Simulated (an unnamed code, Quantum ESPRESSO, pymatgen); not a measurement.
# SrTiO3: a ladder of relaxations against experiment, part 2 of 2

A determination of SrTiO3 (doi:10.1007/s002690000103, 2000; from the Crystallography Open Database) has the symmetry Pm-3m by its coordinates and, in the standard setting, a = 3.9053 Å; the temperature isn't stated. Of 2 other database entries left by a screen for date, conditions and known doubts (one for each paper, copies merged, outliers from papers on other subjects dropped), 2 agree within 0.3 % on the edges; their volumes differ by -0.5 to 0.0 %. An edge of 3.905 Å at 300 K is reported in pmc:4588568. The database also has entries of this formula in I4/mcm, which weren't examined. The runs start from another database entry of the same phase, one of these (a = 3.8990 Å). The calculations give a static lattice, without the thermal and zero-point expansion that the measured cell holds, so a cell somewhat smaller than measured can be the better one. How near does each level of theory come, and at what cost?

Plane-wave DFT relaxations.

So far, conv a (Å): step 2 (PBE, the base run) 3.94; step 3 (PBEsol) 3.89; step 4 (RPBE) 3.97; step 5 (r2SCAN) 3.91; step 6 (PBE (QE, GBRV)) 3.94.

## Step 7: PBE-D3(BJ)

Level of this step: DFT, PBE-D3(BJ), plane waves, PAW files of the set soft_1, scalar-relativistic, no spin, cell and ions relaxed at zero pressure, no thermal or zero-point expansion; PAW set soft_1 (unnamed code).

A dispersion term is added to PBE, to see how much it pulls the cell in.

File input.yaml:

```yaml
crystal:
  lattice:
    - [3.899, 0.0, 0.0]
    - [0.0, 3.899, 0.0]
    - [0.0, 0.0, 3.899]
  atoms:
    - { symbol: Sr, position: [0.5, 0.5, 0.5] }
    - { symbol: Ti, position: [0.0, 0.0, 0.0] }
    - { symbol: O, position: [0.5, 0.0, 0.0] }
    - { symbol: O, position: [0.0, 0.5, 0.0] }
    - { symbol: O, position: [0.0, 0.0, 0.5] }
kpoints:
  mp_grid: { grid: [7, 7, 7] }
scf:
  occupations: { method: fermi_dirac, width: 0.05 }
hamiltonian:
  xc: pbe
  pseudopotentials: { kind: paw, paw: { folder: soft_1 } }
  dispersion: d3bj
relax:
  f_tol: 0.01
  max_steps: 60
  cell: { stress_tol: 0.02 }
output:
  forces: true
  stress: true
```

On the command line:

```console
> dft run input.yaml --threads 4 --pin off --max-ram 10240MiB --backend cpu --events-out ev --progress --plain --runs-dir out
```

Numbers of over 12 decimals in the logs are rounded to 6 here.

What it wrote:

```text
[...]
Crystal: 5 atoms, lattice volume = 59.273 Å³
Basis set: ecut = 420 eV, 1189 PW (Γ), exchange–correlation on 54×54×54 points (8 copies of the dense FFT grid, shifted against one another)
Bands: 25, of which v1, the nominal top of the filled ones, is band 20 counted from 1 (19 counted from 0)
Symmetry: 48 space group operations
[...]
k-points: 20 of 343
[...]
P = ⅓ Tr σ = 0.0009 GPa (0.009 kbar)
--- Relaxed structure (4 steps of the walk, 4 accepted, 2 SCFs on fresh bases) ---
[...]
cell:  # Å, volume = 59.7739 Å³
    - [3.909943, 0, 0]
    - [0, 3.909943, 0]
    - [0, 0, 3.909943]
  atoms:
    - { symbol: Sr, position: [0.500000, 0.500000, 0.500000] }
    - { symbol: Ti, position: [0, 0, 0] }
    - { symbol: O, position: [0.500000, 0, 0] }
    - { symbol: O, position: [0, 0.500000, 0] }
    - { symbol: O, position: [0, 0, 0.500000] }
[key lines of the parts left out:]
SCF converged after 10 iterations
Free energy (F): -7755.826524 eV
Fermi energy:    10.851323 eV
```

Wall time 3.6 s (4 threads of Arm Neoverse V1, shared host); peak memory 0.37 GiB.

Conventional cell: a = 3.9099 Å (+0.12 %); volume 11.955 Å³ an atom.

PBE-D3(BJ): volume error +0.4 %, against +2.4 % for PBE; the edges move by 0.68 % at most.

## Step 8: PBE-D4

Semilocal functionals miss long-range dispersion, so an attractive term is added, which should shrink the cell. D4 scales its coefficients with the atomic charges, which D3 doesn't.

input.yaml: that of step 7 with these lines changed.

```diff
@@ -18,3 +18,3 @@
   pseudopotentials: { kind: paw, paw: { folder: soft_1 } }
-  dispersion: d3bj
+  dispersion: d4
 relax:
```

What it wrote:

```text
[...]
Crystal: 5 atoms, lattice volume = 59.273 Å³
Basis set: ecut = 420 eV, 1189 PW (Γ), exchange–correlation on 54×54×54 points (8 copies of the dense FFT grid, shifted against one another)
Bands: 25, of which v1, the nominal top of the filled ones, is band 20 counted from 1 (19 counted from 0)
Symmetry: 48 space group operations
[...]
k-points: 20 of 343
[...]
P = ⅓ Tr σ = 0.0015 GPa (0.015 kbar)
--- Relaxed structure (4 steps of the walk, 4 accepted, 2 SCFs on fresh bases) ---
[...]
cell:  # Å, volume = 60.0339 Å³
    - [3.915604, 0, 0]
    - [0, 3.915604, 0.0]
    - [0, 0.0, 3.915604]
  atoms:
    - { symbol: Sr, position: [0.5, 0.5, 0.5] }
    - { symbol: Ti, position: [0, 0, 0] }
    - { symbol: O, position: [0.5, 0, 0] }
    - { symbol: O, position: [0, 0.5, 0] }
    - { symbol: O, position: [0, 0, 0.5] }
[key lines of the parts left out:]
SCF converged after 10 iterations
Free energy (F): -7755.478897 eV
Fermi energy:    10.786845 eV
```

Elapsed: 4.3 s, on 4 threads; peak memory 0.36 GiB.

Conventional cell: a = 3.9156 Å (+0.26 %); volume 12.007 Å³ an atom.

PBE-D4: volume error +0.8 %, against +2.4 % for PBE; the edges move by 0.53 % at most.

## Step 9: r2SCAN+rVV10

Semilocal functionals miss long-range dispersion, so an attractive term is added, which should shrink the cell. rVV10 is a nonlocal functional of the density, not a sum over atom pairs. The cutoff is 500 eV.

input.yaml: that of step 8 with these lines changed.

```diff
@@ -16,5 +16,5 @@
 hamiltonian:
-  xc: pbe
+  xc: r2scan
   pseudopotentials: { kind: paw, paw: { folder: soft_1 } }
-  dispersion: d4
+  dispersion: rvv10
 relax:
```

What it wrote:

```text
[...]
Crystal: 5 atoms, lattice volume = 59.273 Å³
Basis set: ecut = 500 eV, 1503 PW (Γ), exchange–correlation on 128×128×128 points (64 copies of the dense FFT grid, shifted against one another)
Bands: 25, of which v1, the nominal top of the filled ones, is band 20 counted from 1 (19 counted from 0)
Symmetry: 48 space group operations
[...]
k-points: 20 of 343
[...]
P = ⅓ Tr σ = -0.0124 GPa (-0.124 kbar)
--- Relaxed structure (2 steps of the walk, 2 accepted, 1 SCFs on fresh bases) ---
[...]
cell:  # Å, volume = 59.2121 Å³
    - [3.897656, 0.0, 0.0]
    - [0.0, 3.897656, 0]
    - [0.0, 0, 3.897656]
  atoms:
    - { symbol: Sr, position: [0.5, 0.5, 0.5] }
    - { symbol: Ti, position: [0, 0, 0] }
    - { symbol: O, position: [0.5, 0, 0] }
    - { symbol: O, position: [0, 0.5, 0] }
    - { symbol: O, position: [0, 0, 0.5] }
[key lines of the parts left out:]
SCF converged after 7 iterations
Free energy (F): -7771.837330 eV
Fermi energy:    10.831530 eV
```

Run time: 5.8 s. Hardware: 4 threads; peak memory 0.53 GiB.

Conventional cell: a = 3.8977 Å (-0.20 %); volume 11.842 Å³ an atom.

r2SCAN+rVV10: volume error -0.6 %, against +0.2 % for r2SCAN; the edges move by 0.25 % at most.

## Step 10: Side by side

```tsv
run	Δa (%)	ΔV (%)	wall time
PBE	+0.80	+2.4	4 s
PBEsol	-0.36	-1.1	3.6 s
RPBE	+1.70	+5.2	4.3 s
r2SCAN	+0.06	+0.2	5 s
PBE (QE, GBRV)	+0.83	+2.5	-
PBE-D3(BJ)	+0.12	+0.4	3.6 s
PBE-D4	+0.26	+0.8	4.3 s
r2SCAN+rVV10	-0.20	-0.6	5.8 s
```

The unnamed code times are on 4 threads of Arm Neoverse V1, shared host.

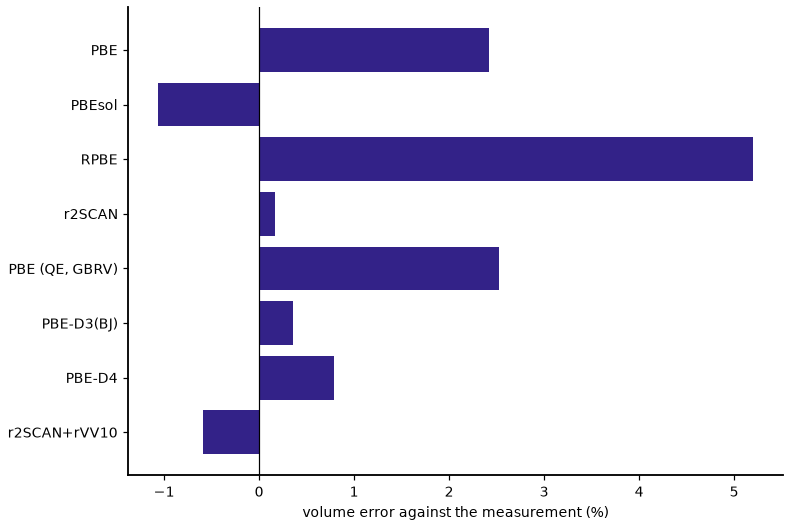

Volume error of each run; bars to the left are cells smaller than measured.

## Step 11: Summary of results

| Quantity | Value |
| --- | --- |
| measured volume | 11.912 Å³ an atom |
| range over the levels shown, base settings | -1.1 to +5.2 % |
| a, r2SCAN | 3.9075 Å (measured 3.9053 Å) |

In words: Among the levels shown here at base settings, second runs of a level in another program or with other potentials apart, nearest the measured volume is r2SCAN (+0.2 %) and furthest RPBE (+5.2 %). Thermal and zero-point motion add to the measured volume, from a few tenths of a percent in stiff or open networks to a few percent in soft salts, soft metals and crystals of the lightest elements, and a static lattice lacks it, so the fair target lies somewhat below the measured value, by an amount that wasn't calculated. The other entries differ from the reference by up to 0.5 % in volume. The order among levels that lie close together is therefore not settled, and convergence was looked at for the base level at most. Dispersion changes the volume by -2.1 points in PBE-D3(BJ), -1.6 points in PBE-D4 and -0.8 points in r2SCAN+rVV10. PBE (QE, GBRV) lands +0.1 points from the PBE run in the unnamed code; its own cutoff and mesh weren't tested. Entries of lower symmetry may be the phase that is stable on cooling, which a static calculation would prefer. Among the unnamed-code levels shown, wall times run from 3.6 s (PBEsol) to 5.8 s (r2SCAN+rVV10); they depend on the number of relaxation steps and on a shared host as well as on the functional. The series held 16 more runs that this account leaves out, of which 6 used unsound settings on purpose. A further level at base settings is among them, so «nearest», «furthest» and the ranges hold for the levels shown alone.

[Logs are printed without paths, hosts, clocks, repeated set-up lines and the standing remarks that a program may print on its own settings, such as how far it seeks lower states.]

[Hosts, paths, dates, database ids (printed as entryN), source tags and the programs' standing remarks are cut or masked in the printed files.]

[Quantum ESPRESSO's closing line is left out.]

[This study's Quantum ESPRESSO runs used version 7.5.]
